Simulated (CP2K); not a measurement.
# OF2 (oxygen difluoride): PBE/cc-pVTZ

What is the vertical singlet–triplet gap of OF2 (oxygen difluoride) at PBE/cc-pVTZ? 

Program for the calculation: CP2K 2026.2.

3 further runs of the same task are left out: 1 that didn't finish, 2 set aside as unsound or not needed.

**Measured values to compare with.**

From NIST CCCBDB, for the gas: dipole moment 0.3 D.

The runs below are set against these values where they give the same quantity.

### 1 The system as given

OF2: 3 atoms, total charge 0, spin state singlet. As SMILES, `FOF`. Geometry: relaxed at PBE0-D4/def2-TZVP.

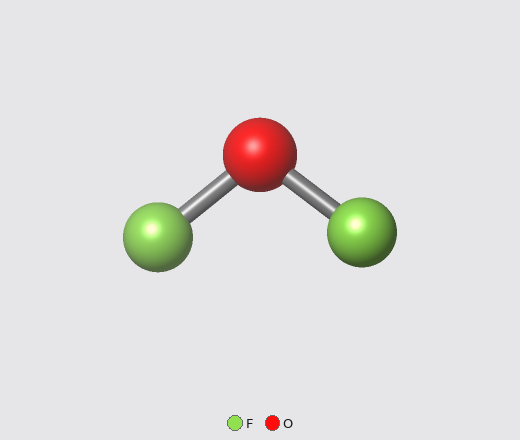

Viewed from a chosen angle; fluorine green, oxygen red.

### 2 The energy at PBE/cc-pVTZ

qs.inp

```
&GLOBAL
   PROJECT qs
   RUN_TYPE ENERGY
   PRINT_LEVEL MEDIUM
&END
&FORCE_EVAL
   METHOD QS
   &DFT
      BASIS_SET_FILE_NAME ./cc_pvtz.basis
      POTENTIAL_FILE_NAME POTENTIAL
      ! Quickstep
      &QS
         METHOD GAPW
         EPS_DEFAULT 1.0E-10
      &END
      &MGRID
         CUTOFF 280
         REL_CUTOFF 50
         NGRIDS 4
      &END
      &POISSON
         PERIODIC NONE
         POISSON_SOLVER MULTIPOLE
      &END
      &SCF
         SCF_GUESS ATOMIC
         EPS_SCF 1.0E-07
         MAX_SCF 100
         ADDED_MOS 10
         &DIAGONALIZATION
            ALGORITHM STANDARD
         &END
         &MIXING
            METHOD BROYDEN_MIXING
            ALPHA 0.3
            NBUFFER 8
         &END
      &END
      &XC
         &XC_FUNCTIONAL
            &GGA_X_PBE
            &END
            &GGA_C_PBE
            &END
         &END
      &END
      &PRINT
         &MOMENTS
            PERIODIC F
            REFERENCE COM
            MAX_MOMENT 1
         &END
         &MO ON
            ENERGIES T
            OCCUPATION_NUMBERS T
            NDIGITS 6
            &EACH
               QS_SCF 0
            &END
            ADD_LAST NUMERIC
         &END
         &LOWDIN ON
         &END
         &HIRSHFELD OFF
         &END
         &MO_MOLDEN ON
            NDIGITS 8
         &END
      &END
   &END
   ! atoms, cell and kinds
   &SUBSYS
      &CELL
         ABC 8.9 7.9 8
         PERIODIC NONE
      &END
      &COORD
         F      0.953290    -0.339960     0.488270
         O      0.000520     0.563910     0.062040
         F     -0.953810    -0.223960    -0.550310
      &END
      &TOPOLOGY
         &CENTER_COORDINATES
         &END
      &END
      &KIND F
         BASIS_SET cc-pVTZ
         POTENTIAL ALL
         LEBEDEV_GRID 194
         RADIAL_GRID 100
      &END
      &KIND O
         BASIS_SET cc-pVTZ
         POTENTIAL ALL
         LEBEDEV_GRID 194
         RADIAL_GRID 100
      &END
   &END
&END
```

The run is started by

```console
OMP_NUM_THREADS=1 cp2k.psmp qs.inp > qs.out
```

The program printed:

```text
CP2K| version string:                                       CP2K version 2026.2
[...]
 GLOBAL| Method name                                                        CP2K
[...]
 GLOBAL| Run type                                                         ENERGY
[...]
 DFT| Spin restricted Kohn-Sham (RKS) calculation                            RKS
 DFT| Multiplicity                                                             1
[...]
 DFT| Charge                                                                   0
[...]
 FUNCTIONAL| GGA_X_PBE:
[...]
 FUNCTIONAL| GGA_C_PBE:
[...]
 QS| Method:                                                                GAPW
[...]
 QS| Density cutoff [a.u.]:                                                140.0
[...]
 QS| Relative density cutoff [a.u.]:                                        25.0
[...]
                             - Atoms:                                          3
[...]
                             - Spherical basis functions:                     90
[...]
 Number of electrons:                                                         26
[...]
     1 NoMix/Diag. 0.30E+00    0.5     0.60819337      -274.8610837231 -2.75E+02
[...]
    35 Broy./Diag. 0.30E+00    0.6     0.00000008      -274.5253801928  1.86E-07
  *** SCF run converged in    35 steps ***
[...]
  Overlap energy of the core charge distribution:               0.00000000000015
  Self energy of the core charge distribution:               -282.03689959746492
  Core Hamiltonian energy:                                    -16.12152733984508
  Hartree energy:                                              41.30358020143962
  Exchange-correlation energy:                                -12.14859433014189
[...]
                     Mulliken Population Analysis
 #  Atom  Element  Kind  Atomic population                           Net charge
       1     F        1          9.055270                             -0.055270
       2     O        2          7.889474                              0.110526
       3     F        1          9.055256                             -0.055256
 # Total charge                             26.000000                 -0.000000
[...]
  Dipole moment [Debye]
    X=  0.1324065E-03 Y=  0.2041097E+00 Z=  0.2236713E-01  Total=      0.2053316
 ENERGY| Total FORCE_EVAL ( QS ) energy [hartree]           -274.525380192773810
[...]
```

Wall time 23 s (1 thread of Arm Neoverse V1, shared host); peak memory 0.54 GiB.

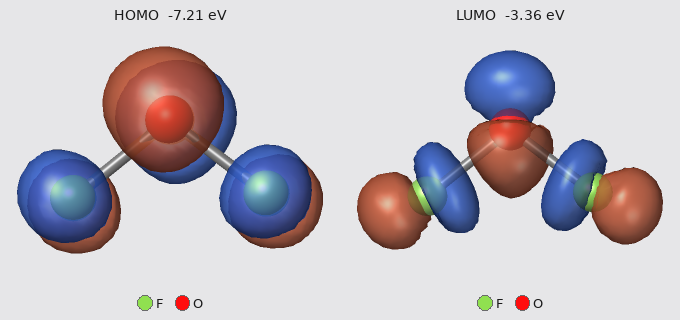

Frontier orbitals of this run, surfaces at ±0.2 Å^-3/2.

### 3 The triplet

qs.inp

```
&GLOBAL
 PROJECT_NAME qs
 RUN_TYPE ENERGY
 PRINT_LEVEL MEDIUM
&END GLOBAL

&FORCE_EVAL
 METHOD QUICKSTEP
 &DFT
  BASIS_SET_FILE_NAME ./cc_pvtz.basis
  POTENTIAL_FILE_NAME POTENTIAL
  CHARGE 0
  MULTIPLICITY 3
  UKS T
  &QS
   METHOD GAPW
   EPS_DEFAULT 1.0E-10
  &END QS
  &MGRID
   CUTOFF 280
   REL_CUTOFF 50
   NGRIDS 4
  &END MGRID
  &POISSON
   PERIODIC NONE
   POISSON_SOLVER MULTIPOLE
  &END POISSON
  &SCF
   SCF_GUESS ATOMIC
   EPS_SCF 1.0E-06
   MAX_SCF 40
   &OT ON
    MINIMIZER CG
    PRECONDITIONER FULL_SINGLE_INVERSE
    LINESEARCH 3PNT
   &END OT
   &OUTER_SCF
    EPS_SCF 1.0E-06
    MAX_SCF 10
   &END OUTER_SCF
  &END SCF
  &XC
   &XC_FUNCTIONAL
    &GGA_X_PBE
    &END GGA_X_PBE
    &GGA_C_PBE
    &END GGA_C_PBE
   &END XC_FUNCTIONAL
  &END XC
  &PRINT
   &MOMENTS
    PERIODIC F
    REFERENCE COM
    MAX_MOMENT 1
   &END MOMENTS
   &MO_CUBES
    NLUMO 5
    NHOMO -1
    WRITE_CUBE F
   &END MO_CUBES
   &LOWDIN ON
   &END LOWDIN
   &HIRSHFELD OFF
   &END HIRSHFELD
  &END PRINT
 &END DFT
 &SUBSYS
  &CELL
   ABC [angstrom] 8.9 7.9 8
   PERIODIC NONE
  &END CELL
  &COORD
   F      0.953290    -0.339960     0.488270
   O      0.000520     0.563910     0.062040
   F     -0.953810    -0.223960    -0.550310
  &END COORD
  &TOPOLOGY
   &CENTER_COORDINATES
   &END CENTER_COORDINATES
  &END TOPOLOGY
  &KIND F
   BASIS_SET cc-pVTZ
   POTENTIAL ALL
   LEBEDEV_GRID 194
   RADIAL_GRID 100
  &END KIND
  &KIND O
   BASIS_SET cc-pVTZ
   POTENTIAL ALL
   LEBEDEV_GRID 194
   RADIAL_GRID 100
  &END KIND
 &END SUBSYS
&END FORCE_EVAL
```

The run is started by

```console
OMP_NUM_THREADS=1 cp2k.psmp qs.inp > qs.out
```

The program printed:

```text
CP2K| version string:                                       CP2K version 2026.2
[...]
 GLOBAL| Method name                                                        CP2K
[...]
 GLOBAL| Run type                                                         ENERGY
[...]
 DFT| Spin unrestricted (spin-polarized) Kohn-Sham calculation               UKS
 DFT| Multiplicity                                                             3
[...]
 DFT| Charge                                                                   0
[...]
 FUNCTIONAL| GGA_X_PBE:
[...]
 FUNCTIONAL| GGA_C_PBE:
[...]
 QS| Method:                                                                GAPW
[...]
 QS| Density cutoff [a.u.]:                                                140.0
[...]
 QS| Relative density cutoff [a.u.]:                                        25.0
[...]
                             - Atoms:                                          3
[...]
                             - Spherical basis functions:                     90
[...]
 Number of electrons:                                                         14
[...]
     1 OT CG       0.64E-01    1.0     0.33162076      -254.7229987860 -2.55E+02
[...]
    17 OT CG       0.42E-02    1.0     0.00000081      -274.4053353009 -1.03E-11
  *** SCF run converged in    17 steps ***
[...]
  Overlap energy of the core charge distribution:               0.00000000000015
  Self energy of the core charge distribution:               -282.03689959746492
  Core Hamiltonian energy:                                    -15.72762188647386
  Hartree energy:                                              41.09593054579841
  Exchange-correlation energy:                                -12.20495306282223
[...]
                     Mulliken Population Analysis
 #  Atom  Element  Kind  Atomic population (alpha,beta) Net charge  Spin moment
       1     F        1         4.757821     4.330056    -0.087877     0.427765
       2     O        2         4.484256     3.339926     0.175818     1.144330
       3     F        1         4.757923     4.330018    -0.087941     0.427905
 # Total charge and spin       14.000000    12.000000     0.000000     2.000000
[...]
  Dipole moment [Debye]
    X=  0.8265750E-03 Y=  0.5660782E+00 Z=  0.6246764E-01  Total=      0.5695150
[...]
 HOMO - LUMO gap [eV] :    3.051075
 ENERGY| Total FORCE_EVAL ( QS ) energy [hartree]           -274.405335300887771
[...]
```

It took 5.8 min on 1 thread of Arm Neoverse V1, shared host; peak memory 0.43 GiB.

### 4 Outcome

At PBE/cc-pVTZ:

| quantity | value |
| --- | --- |
| singlet: total energy | -274.52538 Eh |
| singlet: dipole moment | 0.21 D |
| singlet: HOMO energy | -7.21 eV |
| singlet: LUMO energy | -3.36 eV |
| singlet: HOMO–LUMO gap | 3.84 eV |
| triplet: total energy | -274.40534 Eh |
| triplet: dipole moment | 0.57 D |
| triplet: HOMO energy (highest over α and β) | -3.71 eV |
| triplet: ⟨S²⟩ | 2.003 |
| vertical energy of the triplet above the singlet | 3.267 eV |

At this shape the triplet lies 3.27 eV (75 kcal/mol) above the singlet. At PBE/cc-pVTZ: Experiment gives 0.30 D for the dipole moment (NIST CCCBDB), so the computed value is 0.09 D (32 %) too low.
